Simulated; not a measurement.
# B (R-3m): B_i (6-fold void), q = −1, part 2 of 2

Aim: the structure, spin and electronic states of B_i (6-fold void) in B (R-3m) with charge −1. The model is a cell of 96 host atoms with 1 B put in.

Plane-wave PAW DFT, PBEsol, HSE06 and PBE0; relaxation and single points of a defect supercell at fixed charge in a uniform background.

So far. Step 2 (Geometry, PBEsol): Among the atoms that came to bonding distance: B10–B97 1.61 Å (from 2.12); B11–B97 1.69 Å (from 2.12); B12–B97 1.66 Å (from 2.12).

In doubt: a hybrid run on one k-point, which bears on gaps, levels and energies.

### Step 3. Geometry, HSE06

Level of this step: plane-wave PAW DFT, HSE06; relaxation of all atoms of a supercell at fixed charge in a uniform background; PAW set soft_1.

A change of functional changes the forces, most of all where a carrier localises, so the structure is relaxed again under HSE06.

qm1.hrelax/input.yaml

```yaml
crystal:
  checkpoint: "../qm1.relax.run"
  host: checkpoint
total_charge: -1
basis:
  ecutwfc: 420
  xc_grid: 2
hamiltonian:
  xc: hse06
  pseudopotentials: { kind: paw, paw: { folder: soft_1 } }
kpoints:
  mp_grid: { grid: [1, 1, 1], shift: [0.25, 0.25, 0.25] }
scf:
  occupations: { method: fixed }
  max_iter: 80
output:
  forces: true
  charged_corrections:
    epsilon: [10.4, 10.4, 7.74]
    static_epsilon: [10.58, 10.58, 7.78]
    defect_position: [0.25, 0.25, 0.25]
relax:
  f_tol: 0.03
  max_steps: 40
  escape_saddle: false
checkpoint:
  read: "../qm1.relax.run"
  write: "../qm1.hrelax.run"
  compress: false
  write_wavefunctions: true
  write_every: 100000
```

Run with:

```console
$ dft run input.yaml --threads 8 --pin off --max-ram 18841MiB --backend cpu --events-out ev --progress --plain --runs-dir out
```

Numbers of over 12 decimals in the logs are rounded to 6 here.

The log of the run:

```text
[...]
Warning: kpoints.mp_grid.shift: disabling space-group detection — at a shift other than 0 and half a step a hybrid functional's run that is held to the crystal's symmetry can end above its lowest state, and by default nothing tells of it, so the full k-mesh [...]
Warning: checkpoint.read: hamiltonian.xc differs: saved pbesol, current hse06; the SCF iterates under this deck's functional from the saved state
crystal.checkpoint: the structure is that of <dir>, a `relax` run, at its step 10: its result, under pbesol at a charge of -1 e; 97 atoms read, 0 with a starting moment; this deck's functional is hse06; crystal.structure_sha256 for this input is
exact exchange: scf.exx.singularity resolves to wigner_seitz, which cuts the screened interaction at the faces of the exchange supercell's Wigner-Seitz cell, so that each pair interacts once, at the shortest of its separations (the periodic images that this [...]
[...]
davidson cushion auto → on  (no smearing: the cushion is to keep the highest requested band from converging to the state above it; pin scf.eigensolver.cushion to override)
Crystal: 97 atoms, lattice volume = 686.379 Å³
Basis set: ecut = 420 eV, 13449 PW (Γ), exchange–correlation on 144×144×144 points (8 copies of the dense FFT grid, shifted against one another)
Bands: 243, of which v1, the nominal top of the filled ones, is band 146 counted from 1 (145 counted from 0)
Symmetry: 1 space group operations
k-points: 1
[...]
iter 1 solved again at ethr=2.39e-5 eV; its pass at ethr=1.00e-1 eV (dr2=6.98e-2 eV) is discarded
[...]
SCF iter  10: F=-15107.964627 eV  HF=-15107.964627 eV  |F-HF|=3.41e-8  |Δ(HF+E_count)|=   6.98e-8  Δρ=2.29e-6  dr2=6.68e-8  ethr=4.93e-11  ⟨swp⟩=4.0  Hψ=659  notcnv=0
SCF 1 converged in 10 iterations: F = -15107.964627 eV  dr2 = 6.68e-8
[...]
Exchange kernel: α = 0.2500, screened, ω = 0.2079 Å⁻¹, Wigner–Seitz truncation, v(0) = 852.0736 eV·Å³, q-mesh 1×1×1, nearest image of the exchange supercell L = 9.75 Å, pair-density grid 40×40×40, without the augmentation charges, whose exchange is taken in [...]
Frozen-core exchange: fock
[...]
SCF iter   9: F=-15118.421779 eV  HF=-15118.421781 eV  |F-HF|=2.26e-6  |Δ(HF+E_count)|=   1.68e-5  Δρ=1.61e-5  dr2=1.08e-5  ethr=3.04e-8  ⟨swp⟩=3.0  Hψ=613  notcnv=0
SCF 2 stopped early in 9 iterations: F = -15118.421779 eV  dr2 = 1.08e-5
  Residual-converged pass: ⟨swp⟩=4.0  Hψ=593  notcnv=0  max |occ|·‖R‖ = 6.3e-6 eV (tolerance 6.7e-6 eV)  dr2=1.09e-5  dr2_onsite=1.62e-8  max |Δocc| = 0.0e0
hybrid outer 1: dexx = +7.172e-2 eV, tail = 3.53e-5 eV
SCF iter   1: F=—  HF=-15118.421941 eV  |F-HF|=—  |Δ(HF+E_count)|=         —  Δρ=3.43e-5  dr2=2.05e-5  ethr=6.04e-8  ⟨swp⟩=6.0  Hψ=582  notcnv=0
[...]
SCF iter   4: F=-15118.421939 eV  HF=-15118.421939 eV  |F-HF|=6.38e-8  |Δ(HF+E_count)|=   5.86e-8  Δρ=2.74e-6  dr2=8.13e-8  ethr=2.02e-10  ⟨swp⟩=8.0  Hψ=639  notcnv=0
SCF 3 converged in 4 iterations: F = -15118.421939 eV  dr2 = 8.13e-8
[...]
hybrid outer 2: dexx = +1.365e-6 eV, tail = 1.65e-7 eV, Δε = 7.98e-4 eV (about 7.35e-5 eV left of the loop's levels), ΔF = 3.40e-3 eV/Å (tail 6.23e-4)
WARN: the filled states extend beyond the cell (their overlap across the Brillouin zone is 0.282, against 0 in a metal and nearly 1 for localised states). With one k-point a hybrid's gap, moments and forces can then be wrong. [...]
relax step   1: F+E_penalty+E_count = -15118.42193886 eV  Δ(F+E_penalty+E_count) = +0.000e0 eV  max|allowed force component| = 2.319e-1 eV/Å  Δτ_max = 0.0000 Å  (23 SCF iters, accepted)
[...]
relax step   2: F+E_penalty+E_count = -15118.44515116 eV  Δ(F+E_penalty+E_count) = -2.321e-2 eV  max|allowed force component| = 1.317e-1 eV/Å  Δτ_max = 0.0074 Å  (9 SCF iters, dr2 threshold 3.36e-6 eV, accepted)
relax step   3: F+E_penalty+E_count = -15118.45486268 eV  Δ(F+E_penalty+E_count) = -9.712e-3 eV  max|allowed force component| = 3.057e-2 eV/Å  Δτ_max = 0.0089 Å  (12 SCF iters, dr2 threshold 1.08e-6 eV, accepted)
[...]
relax step   4: F+E_penalty+E_count = -15118.45602586 eV  Δ(F+E_penalty+E_count) = -1.163e-3 eV  max|allowed force component| = 2.294e-2 eV/Å  Δτ_max = 0.0039 Å  (13 SCF iters, accepted)
hybrid SCF converged: 2 outer / 13 inner (+0 warm-up), last move |dexx| = 4.17e-9 eV, tail = 3.77e-9 eV
Stability not checked: this state was not tested for a lower state beside it, because the functional holds exact exchange (a hybrid, or Hartree-Fock), whose exchange loop this test does not read (fock_operator; see scf.lower_state_search)
Free energy (F): -15118.456026 eV
[...]
Internal energy: -15118.456026 eV  (E = F + TS)
E sigma→0 (E₀):  -15118.456026 eV
Fermi energy:    9.811025 eV
[...]
--- Forces (eV/Å), atoms counted from 1 ---
  atom   1  B      0.00258815     0.00285633     0.00083045
  atom   2  B      0.00303047     0.00073703     0.00177938
  [... 4 atoms left out ...]
  atom   7  B      0.01144307     0.00511851     0.00783288
  atom   8  B      0.00852160     0.00350879     0.00627789
  atom   9  B     -0.01181701    -0.00560733    -0.01111654
  atom  10  B     -0.00251599    -0.00130283     0.02293662
  atom  11  B     -0.00537977     0.00070135    -0.00155966
  atom  12  B     -0.01207599    -0.00092699    -0.00954589
  [... 2 atoms left out ...]
  atom  15  B      0.00233947    -0.00635067    -0.00081289
  atom  16  B     -0.00093402     0.00450530     0.00048058
  [... 10 atoms left out ...]
  atom  27  B     -0.01008471     0.01986579     0.00250134
  [... 69 atoms left out ...]
  atom  97  B      0.01839209    -0.01098427    -0.01036225
  max |Σ_I F_I| component: 9.67e-6 eV/Å
[...]
--- Band table (eV) ---
[...]
guard bands above this table: 23 of the run's 243 bands. The solve was not asked for them (output.publish_guard_bands: true or output.eigenvalues: true publishes all)
--- Relaxed structure (4 steps of the walk, 4 accepted, 0 SCFs on fresh bases) ---
  F+E_penalty+E_count = -15118.45602586 eV   max|allowed force component| = 2.294e-2 eV/Å
  atoms:
    - { symbol: B, position: [0.001296, 0.327768, 0.006596] }
    - { symbol: B, position: [0.001186, 0.006293, 0.328131] }
    [... 4 atoms left out ...]
    - { symbol: B, position: [0.103382, 0.313107, 0.117488] }
    - { symbol: B, position: [0.104062, 0.116488, 0.313675] }
    - { symbol: B, position: [0.318266, 0.111670, 0.112891] }
    - { symbol: B, position: [0.147753, 0.398427, 0.396177] }
    - { symbol: B, position: [0.421452, 0.178127, 0.366704] }
    - { symbol: B, position: [0.425141, 0.366856, 0.178709] }
    [... 2 atoms left out ...]
    - { symbol: B, position: [0.329358, 0.017439, 0.489969] }
    - { symbol: B, position: [0.171743, 0.487026, 1.004170] }
    [... 10 atoms left out ...]
    - { symbol: B, position: [0.329655, 0.486581, 0.021318] }
    [... 69 atoms left out ...]
    - { symbol: B, position: [0.274311, 0.288450, 0.277324] }
```

Run time: 3.5 min. Hardware: 8 threads of Arm Neoverse V2, shared host; peak memory 2 GiB; 27 min of CPU time.

Step by step:

| step | energy less that of the first step (eV) | largest force component (eV/Å) |
| --- | --- | --- |
| 1 | 0.0000 | 0.2319 |
| 2 | -0.0232 | 0.1317 |
| 3 | -0.0329 | 0.0306 |
| 4 | -0.0341 | 0.0229 |

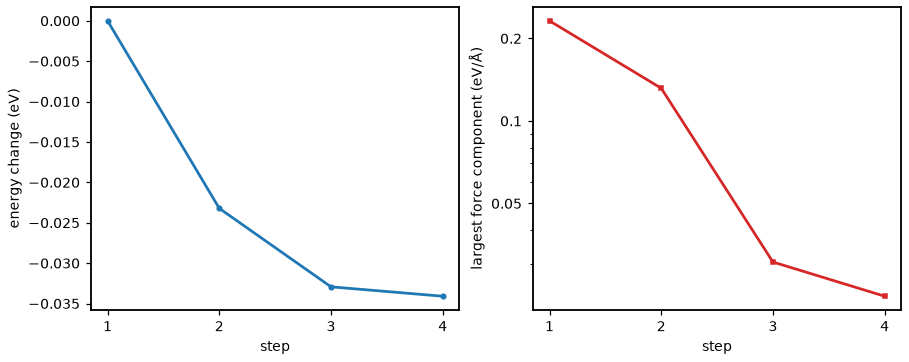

Energy and largest force along the relaxation.

The atoms that moved most (Å):

| atom | dx | dy | dz | length |
| --- | --- | --- | --- | --- |
| B97 | -0.010 | -0.012 | 0.010 | 0.018 |
| B48 | 0.014 | 0.005 | 0.003 | 0.016 |
| B47 | 0.011 | 0.010 | 0.004 | 0.016 |
| B55 | -0.010 | -0.011 | -0.004 | 0.015 |
| B92 | 0.013 | -0.004 | 0.002 | 0.013 |
| B91 | 0.005 | 0.012 | 0.001 | 0.013 |
| B56 | -0.012 | -0.003 | -0.003 | 0.013 |
| B27 | -0.004 | 0.012 | -0.002 | 0.013 |

The largest force component ends at 0.0229 eV/Å, within the tolerance of 0.03 eV/Å. The energy fell by 0.03 eV.

Neighbours of B97 at the end:

| atom | distance (Å) |
| --- | --- |
| B10 | 1.603 |
| B12 | 1.659 |
| B11 | 1.686 |
| B27 | 2.265 |
| B15 | 2.406 |
| B26 | 2.613 |
| B49 | 2.631 |
| B13 | 2.640 |
| B50 | 2.695 |

### Step 4. Single point

This run also reports how far each state near the gap is spread.

qm1.hyb/input.yaml

```yaml
crystal:
  checkpoint: "../qm1.hrelax.run"
  host: checkpoint
total_charge: -1
basis:
  ecutwfc: 420
  xc_grid: 2
hamiltonian:
  xc: hse06
  pseudopotentials: { kind: paw, paw: { folder: soft_1 } }
kpoints:
  mp_grid: { grid: [1, 1, 1], shift: [0.25, 0.25, 0.25] }
scf:
  occupations: { method: fixed }
  max_iter: 80
output:
  forces: true
  charged_corrections:
    epsilon: [10.4, 10.4, 7.74]
    static_epsilon: [10.58, 10.58, 7.78]
    defect_position: [0.25, 0.25, 0.25]
  eigenvalues: true
  eigenstates: { localisation: true }
  populations: true
checkpoint:
  read: "../qm1.hrelax.run"
  write: "../qm1.hyb.run"
  compress: false
  write_wavefunctions: false
  write_every: 100000
```

The log of the run:

```text
Error: inconsistent input (output.charged_corrections.static_epsilon): in a host of one element the moves of its sublattices along the charge's field cancel in the sum by which one of two constants is taken: a run that moves no atom types one constant, with [...]
```

Elapsed: 0.26 s, on 8 threads; peak memory 0.13 GiB.

The input was rejected at the start.

The program's message: “Error: inconsistent input (output.charged_corrections.static_epsilon): in a host of one element the moves of its sublattices along the charge's field cancel in the sum by which one of two constants is …”

### Step 5. Single point on the relaxed structure, PBE0

PBE0 on the same structure is run to see how far the result rests on the functional; the sampling changes too, to a 2×2×2 shifted mesh, so differences hold both changes.

The sampling is now a 2×2×2 shifted mesh.

qm1.hyb2/input.yaml

```yaml
crystal:
  checkpoint: "../qm1.hrelax.run"
  host: checkpoint
total_charge: -1
basis:
  ecutwfc: 420
  xc_grid: 2
hamiltonian:
  xc: pbe0
  pseudopotentials: { kind: paw, paw: { folder: soft_1 } }
kpoints:
  mp_grid: { grid: [2, 2, 2], shift: [0.5, 0.5, 0.5] }
scf:
  occupations: { method: fixed }
  max_iter: 80
output:
  forces: true
  charged_corrections:
    epsilon: [10.4, 10.4, 7.74]
    static_epsilon: [10.58, 10.58, 7.78]
    defect_position: [0.25, 0.25, 0.25]
  eigenvalues: true
checkpoint:
  read: "../qm1.hrelax.run"
  write: "../qm1.hyb2.run"
  compress: false
  write_wavefunctions: false
  write_every: 100000
```

The log of the run:

```text
Error: inconsistent input (output.charged_corrections.static_epsilon): in a host of one element the moves of its sublattices along the charge's field cancel in the sum by which one of two constants is taken: a run that moves no atom types one constant, with [...]
```

It took 0.24 s on 8 threads; peak memory 0.13 GiB.

The program refused the input before any cycle.

The program's message: “Error: inconsistent input (output.charged_corrections.static_epsilon): in a host of one element the moves of its sublattices along the charge's field cancel in the sum by which one of two constants is …”

### Step 6. What came out

```yaml
charge: −1
total_moment: none, the run has no spin polarisation
energy_gained_in_the_first_finished_relaxation_of_this_state_as_set_up: 5.36 eV, from the start as set up
largest_displacement_from_the_places_given_at_the_start_hse06: 0.76 Å, counted against the far atoms
neighbours_of_b97_hse06: B 1.60, B 1.66, B 1.69, B 2.26, B 2.41, B 2.61, B 2.63, B 2.64 Å
```

What this shows: At charge −1 the cell relaxes by 5.36 eV from its start (a figure that depends in part on that start) in its first finished relaxation; after the last one (HSE06) atoms stand up to 0.76 Å from the places given at the start. The energy fell by 5.359 eV from the randomly displaced start; against the sites as typed, B97 ends farthest off, by 0.74 Å, once the mean shift is taken out. B97 ends 0.74 Å from where it was put, so the defect's name tells the start alone. Under HSE06, first to last step the energy falls by 0.034 eV; the largest move, 0.018 Å, is that of B97. The character of the states at the filling edge was not obtained, because no run with that analysis finished for this charge. Limits: one k-point off the zone centre stands for the whole zone.

[Logs are printed without paths, hosts, clocks, repeated set-up lines and the standing remarks that a program may print on its own settings, such as how far it seeks lower states.]

[Hosts, paths, dates, database ids (printed as entryN), source tags and the programs' standing remarks are cut or masked in the printed files.]

[A defect's name tells the site on which it was built; relaxed atoms can leave that site.]

[For some hosts the program warned that the k-mesh of the response run may be too coarse for force constants and the static dielectric constant; such warnings are not shown here.]
